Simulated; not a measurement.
# CH₅FGa₂: molecular dynamics (part 1 of 2)

- system: CH₅FGa₂, SMILES [F][GaH][CH2][GaH2]
- method: RKS BLYP/def2-SVP

The geometry comes from this level: PBE0-D4/def2-TZVP. Figures and captions count atoms from 1; the log counts them from 0 in places.

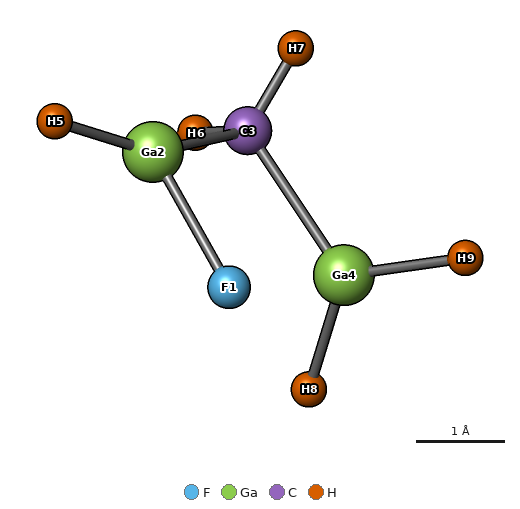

**Figure 1.** The input geometry (ball-and-stick view, seen at a tilt; atoms are numbered from 1 in the order of the input). Sticks mark near contacts. Bond lengths as drawn: C–Ga 1.92 to 2.02 Å, C–H 1.09 Å, F–Ga 1.86 Å and Ga–H 1.55 to 1.57 Å.

**Input**
```yaml
crystal:
  periodic: [false, false, false]
  atoms:
    - {symbol: F, position_ang: [-1.552736, 0.088296, -0.789882]}
    - {symbol: Ga, position_ang: [0.000355, 1.036506, -1.152867]}
    - {symbol: C, position_ang: [1.014836, 0.188784, 0.244839]}
    - {symbol: Ga, position_ang: [-0.531497, -0.966876, 0.836909]}
    - {symbol: H, position_ang: [-0.230427, 2.007195, -2.338541]}
    - {symbol: H, position_ang: [1.876822, -0.351684, -0.152610]}
    - {symbol: H, position_ang: [1.366517, 0.912111, 0.983928]}
    - {symbol: H, position_ang: [-0.576437, -2.440160, 0.297803]}
    - {symbol: H, position_ang: [-1.367444, -0.474162, 2.070411]}
basis:
  gaussian: {orbitals: def2-SVP}
hamiltonian: {xc: {name: BLYP}}
md: {timestep: 1 fs, n_steps: 20, ensemble: nve, temperature: 700, initial_velocities: maxwell_boltzmann, seed: 879}
```

Run as:
```bash
dft run in.yaml --threads 4 --pin off --events-out ev --progress --plain --max-ram 10444MiB
```

**Output**
```
Functional definition: BLYP
  name "BLYP"
  cite "Becke, Phys. Rev. A 38, 3098 (1988) doi:10.1103/PhysRevA.38.3098"
  cite "Lee, Yang & Parr, Phys. Rev. B 37, 785 (1988) doi:10.1103/PhysRevB.37.785"
  parameter beta = 0.0042
  parameter a = 0.04918
  parameter b = 0.132
  parameter c = 0.2533
  parameter d = 0.349
  exchange = b88_x(beta = beta)
  correlation = lyp_c(a = a, b = b, c = c, d = d)
1306 factors; their error is unknown
mean field evaluation 1: about -108564.3901 eV, gradient 8.5e1 eV
mean field evaluation 2: about -108518.6768 eV, gradient 1.5e2 eV
mean field evaluation 4: about -108577.8631 eV, gradient 2.0e1 eV
mean field evaluation 8: about -108578.4838 eV, gradient 2.7e-1 eV
mean field evaluation 16: about -108578.4239 eV, gradient 6.6e-4 eV
mean field -108578.42388595 eV, -3990.1834807095 hartree, gradient 2.6e-5 eV, S^2 0.000000; 0 other end points of the search recorded, 0 dependent functions left out
the calculation of the forces begins
reference -108578.42425004 eV, -3990.1834940897 hartree; 41, 41 occupied and 76, 76 virtual orbitals, 1306 factors
md step     0: t =     0.00 fs  T =   700.0 K  F+E_penalty+E_count = -108578.42388595 eV  E_kin = 0.633374 eV  conserved = -108577.79051195 eV  (29 SCF iters)
these checks for a lower state are left out or cut short: starts, cluster_reference, orbital_swaps, neighbouring_geometries, increment
1306 factors; their error is unknown
mean field -108578.35123474 eV, -3990.1808108269 hartree, gradient 1.4e-5 eV, S^2 0.000000; 0 other end points of the search recorded, 0 dependent functions left out
[... from here on the field's lines of each further geometry are left out, up to the last ...]
md step     1: t =     1.00 fs  T =   622.7 K  F+E_penalty+E_count = -108578.35123474 eV  E_kin = 0.563411 eV  conserved = -108577.78782348 eV  (29 SCF iters)
md step     2: t =     2.00 fs  T =   482.3 K  F+E_penalty+E_count = -108578.21807257 eV  E_kin = 0.436357 eV  conserved = -108577.78171531 eV  (31 SCF iters)
md step     3: t =     3.00 fs  T =   375.3 K  F+E_penalty+E_count = -108578.11719271 eV  E_kin = 0.339581 eV  conserved = -108577.77761140 eV  (31 SCF iters)
md step     4: t =     4.00 fs  T =   367.1 K  F+E_penalty+E_count = -108578.11081269 eV  E_kin = 0.332179 eV  conserved = -108577.77863389 eV  (31 SCF iters)
md step     5: t =     5.00 fs  T =   442.5 K  F+E_penalty+E_count = -108578.18374811 eV  E_kin = 0.400350 eV  conserved = -108577.78339847 eV  (31 SCF iters)
md step     6: t =     6.00 fs  T =   526.1 K  F+E_penalty+E_count = -108578.26374192 eV  E_kin = 0.476017 eV  conserved = -108577.78772487 eV  (31 SCF iters)
md step     7: t =     7.00 fs  T =   547.6 K  F+E_penalty+E_count = -108578.28373978 eV  E_kin = 0.495472 eV  conserved = -108577.78826730 eV  (31 SCF iters)
md step     8: t =     8.00 fs  T =   494.8 K  F+E_penalty+E_count = -108578.23285112 eV  E_kin = 0.447726 eV  conserved = -108577.78512541 eV  (31 SCF iters)
md step     9: t =     9.00 fs  T =   410.0 K  F+E_penalty+E_count = -108578.15354857 eV  E_kin = 0.370948 eV  conserved = -108577.78260056 eV  (31 SCF iters)
md step    10: t =    10.00 fs  T =   329.2 K  F+E_penalty+E_count = -108578.08100144 eV  E_kin = 0.297894 eV  conserved = -108577.78310720 eV  (30 SCF iters)
md step    11: t =    11.00 fs  T =   252.3 K  F+E_penalty+E_count = -108578.01117741 eV  E_kin = 0.228287 eV  conserved = -108577.78289059 eV  (31 SCF iters)
md step    12: t =    12.00 fs  T =   185.9 K  F+E_penalty+E_count = -108577.94863672 eV  E_kin = 0.168221 eV  conserved = -108577.78041549 eV  (30 SCF iters)
md step    13: t =    13.00 fs  T =   163.9 K  F+E_penalty+E_count = -108577.92744280 eV  E_kin = 0.148274 eV  conserved = -108577.77916877 eV  (31 SCF iters)
md step    14: t =    14.00 fs  T =   204.3 K  F+E_penalty+E_count = -108577.96544258 eV  E_kin = 0.184835 eV  conserved = -108577.78060779 eV  (31 SCF iters)
md step    15: t =    15.00 fs  T =   285.9 K  F+E_penalty+E_count = -108578.04170810 eV  E_kin = 0.258701 eV  conserved = -108577.78300679 eV  (30 SCF iters)
md step    16: t =    16.00 fs  T =   368.0 K  F+E_penalty+E_count = -108578.11847059 eV  E_kin = 0.332999 eV  conserved = -108577.78547140 eV  (30 SCF iters)
md step    17: t =    17.00 fs  T =   408.7 K  F+E_penalty+E_count = -108578.15744168 eV  E_kin = 0.369843 eV  conserved = -108577.78759870 eV  (30 SCF iters)
md step    18: t =    18.00 fs  T =   378.4 K  F+E_penalty+E_count = -108578.13000879 eV  E_kin = 0.342403 eV  conserved = -108577.78760604 eV  (28 SCF iters)
md step    19: t =    19.00 fs  T =   285.8 K  F+E_penalty+E_count = -108578.04281745 eV  E_kin = 0.258630 eV  conserved = -108577.78418733 eV  (30 SCF iters)
the calculation of the forces begins
reference -108577.95178606 eV, -3990.1661313586 hartree; 41, 41 occupied and 76, 76 virtual orbitals, 1306 factors
1306 factors; their error is unknown
mean field evaluation 192: about -108577.9514 eV, gradient 4.9e-3 eV
mean field -108577.95142143 eV, -3990.1661179587 hartree, gradient 1.4e-5 eV, S^2 0.000000; 1 other end points of the search recorded, 0 dependent functions left out
the calculation of the forces begins
reference -108577.95178606 eV, -3990.1661313586 hartree; 41, 41 occupied and 76, 76 virtual orbitals, 1306 factors
md step    20: t =    20.00 fs  T =   189.3 K  F+E_penalty+E_count = -108577.95142143 eV  E_kin = 0.171311 eV  conserved = -108577.78011052 eV  (29 SCF iters)
```

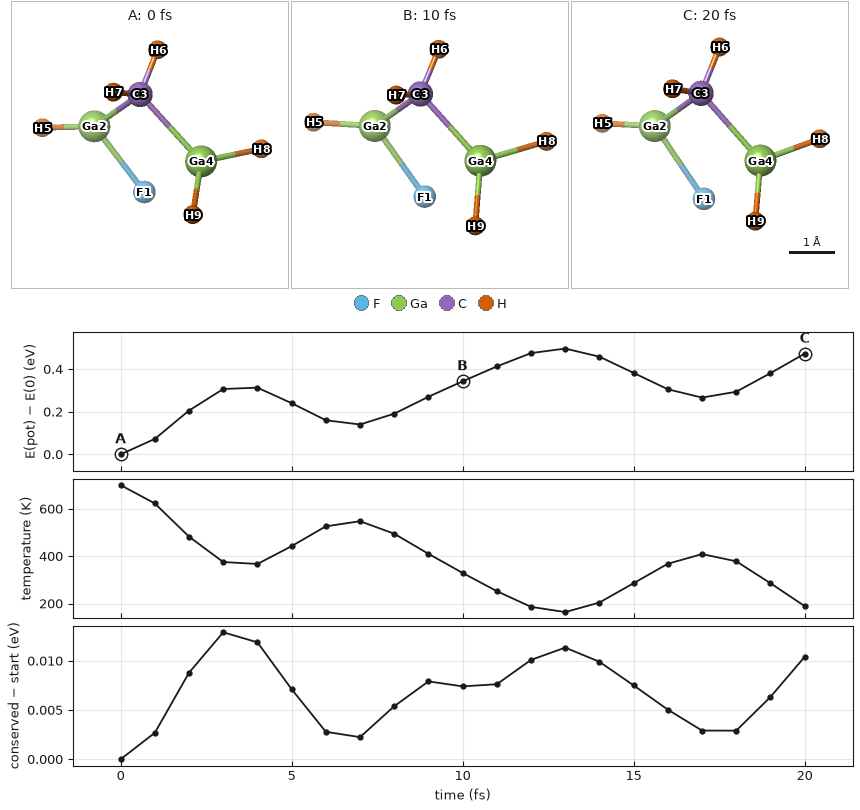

**Figure 2.** Frames of the molecular dynamics (ball-and-stick, seen at a tilt) above the curves, on which the letters mark them. The trajectory kept here has 21 frames over 20 fs. The temperature starts at 700 K, ranges from 164 to 700 K and averages 277 K over the second half. The potential energy ends 0.472 eV above its first value. The conserved quantity stays within 0.013 eV. After an unweighted best fit of the last frame on the first, the root-mean-square displacement is 0.18 Å.

```
Total energy: -108577.95178606 eV, -3990.1661313586 hartree
Atom 0 at    -1.719052     0.101192    -0.833188 Å, force     1.707152     0.441309    -0.127922 eV/Å
Atom 1 at     0.012491     1.026508    -1.142947 Å, force    -0.563206    -1.654323     1.463843 eV/Å
Atom 2 at     1.050624     0.167309     0.275765 Å, force     0.070194    -0.878633    -1.129860 eV/Å
Atom 3 at    -0.509341    -0.955623     0.832962 Å, force    -0.081061     0.148315    -0.003135 eV/Å
Atom 4 at    -0.081496     2.024708    -2.189325 Å, force    -0.335067     1.405174    -1.585437 eV/Å
Atom 5 at     1.957283    -0.395026    -0.086321 Å, force    -0.621034     0.083135    -0.051651 eV/Å
Atom 6 at     1.434125     0.915034     0.932457 Å, force     0.304518     1.211195     1.028972 eV/Å
Atom 7 at    -0.299022    -2.399437     0.439120 Å, force     0.038459    -1.140383    -0.444313 eV/Å
Atom 8 at    -1.605564    -0.565970     1.799664 Å, force    -0.519956     0.384211     0.849503 eV/Å
Dipole moment:     0.546748     0.494917    -0.270775 e Å
```

**Trajectory as extended XYZ (Å, eV, eV/Å), 21 frames, from step=0 to step=20**
```
9
Properties=species:S:1:pos:R:3:forces:R:3 step=0 time_fs=0.0 energy=-108578.42389 temperature=700.0
F    -1.5527    0.0883   -0.7899   -0.4637  -0.1999   0.0158
Ga    0.0004    1.0365   -1.1529    0.2903   0.4018  -0.3171
C     1.0148    0.1888    0.2448   -0.0725  -0.1157   0.0955
Ga   -0.5315   -0.9669    0.8369   -0.1928  -0.2304   0.1696
H    -0.2304    2.0072   -2.3385   -0.0798   0.1688  -0.2239
H     1.8768   -0.3517   -0.1526    0.4442  -0.2719  -0.2201
H     1.3665    0.9121    0.9839    0.1781   0.3865   0.3719
H    -0.5764   -2.4402    0.2978    0.0002  -0.1990  -0.0624
H    -1.3674   -0.4742    2.0704   -0.1040   0.0598   0.1706
9
Properties=species:S:1:pos:R:3:forces:R:3 step=1 time_fs=1.0 energy=-108578.35123 temperature=622.7
F    -1.5641    0.0879   -0.7913   -0.2850  -0.1139  -0.0279
Ga    0.0015    1.0360   -1.1524    0.2796  -0.1632   0.3648
C     1.0159    0.1857    0.2419   -0.3390   0.7431   0.9159
Ga   -0.5296   -0.9658    0.8366   -0.0865   0.1254   0.0962
H    -0.2039    1.9868   -2.2927   -0.2158   0.6798  -0.8581
H     1.8590   -0.3522   -0.1580    0.9136  -0.4960  -0.3358
H     1.3569    0.9241    1.0146   -0.0250  -0.2333  -0.3213
H    -0.5598   -2.4082    0.3190   -0.0037  -0.7285  -0.2636
H    -1.3904   -0.4915    2.0321   -0.2383   0.1866   0.4298
9
Properties=species:S:1:pos:R:3:forces:R:3 step=2 time_fs=2.0 energy=-108578.21807 temperature=482.3
F    -1.5756    0.0874   -0.7926   -0.1065  -0.0322  -0.0710
Ga    0.0027    1.0354   -1.1519    0.2464  -0.7053   0.9975
C     1.0167    0.1833    0.2397   -0.3893   1.2410   1.4434
Ga   -0.5278   -0.9647    0.8362   -0.0154   0.4625   0.0598
H    -0.1794    1.9730   -2.2551   -0.3270   1.1721  -1.4497
H     1.8499   -0.3574   -0.1666    1.0674  -0.5304  -0.3158
H     1.3471    0.9338    1.0421   -0.1312  -0.6819  -0.8535
H    -0.5433   -2.3832    0.3378    0.0030  -1.2128  -0.4407
H    -1.4155   -0.5070    1.9979   -0.3473   0.2869   0.6299
9
Properties=species:S:1:pos:R:3:forces:R:3 step=3 time_fs=3.0 energy=-108578.11719 temperature=375.3
F    -1.5872    0.0869   -0.7941    0.0706   0.0439  -0.1120
Ga    0.0039    1.0348   -1.1512    0.1591  -1.0556   1.3804
C     1.0172    0.1819    0.2386   -0.1569   1.2727   1.5674
Ga   -0.5259   -0.9635    0.8359   -0.0149   0.6704   0.0540
H    -0.1581    1.9704   -2.2314   -0.3825   1.4748  -1.8013
H     1.8511   -0.3677   -0.1782    0.8355  -0.3298  -0.1287
H     1.3360    0.9370    1.0615   -0.1344  -0.8976  -1.1426
H    -0.5267   -2.3698    0.3523    0.0176  -1.5206  -0.5475
H    -1.4441   -0.5198    1.9697   -0.3940   0.3418   0.7303
9
Properties=species:S:1:pos:R:3:forces:R:3 step=4 time_fs=4.0 energy=-108578.11081 temperature=367.1
F    -1.5988    0.0864   -0.7956    0.2450   0.1137  -0.1492
Ga    0.0051    1.0340   -1.1504    0.0066  -1.0759   1.3646
C     1.0176    0.1815    0.2388    0.2326   0.9305   1.3417
Ga   -0.5240   -0.9622    0.8355   -0.1035   0.6562   0.0634
H    -0.1404    1.9819   -2.2249   -0.3709   1.4475  -1.7651
H     1.8602   -0.3811   -0.1911    0.3617   0.0148   0.1571
H     1.3237    0.9316    1.0700   -0.0514  -0.8806  -1.1739
H    -0.5099   -2.3710    0.3615    0.0326  -1.5486  -0.5518
H    -1.4763   -0.5293    1.9485   -0.3527   0.3424   0.7132
9
Properties=species:S:1:pos:R:3:forces:R:3 step=5 time_fs=5.0 energy=-108578.18375 temperature=442.5
F    -1.6102    0.0860   -0.7971    0.4148   0.1767  -0.1807
Ga    0.0064    1.0330   -1.1494   -0.1906  -0.7719   0.9753
C     1.0182    0.1818    0.2401    0.5707   0.3619   0.8647
Ga   -0.5222   -0.9609    0.8352   -0.2724   0.4066   0.0767
H    -0.1262    2.0072   -2.2353   -0.3106   1.0951  -1.3647
H     1.8728   -0.3944   -0.2024   -0.1335   0.3587   0.4329
H     1.3108    0.9178    1.0672    0.1056  -0.6344  -0.9406
H    -0.4929   -2.3870    0.3655    0.0383  -1.2872  -0.4565
H    -1.5120   -0.5355    1.9341   -0.2223   0.2944   0.5929
```

The run behind this (9 atoms in its input) took 28 s of wall time on 4 threads of Arm Neoverse V1. The host was shared, so the time is rough. The program was a development build.
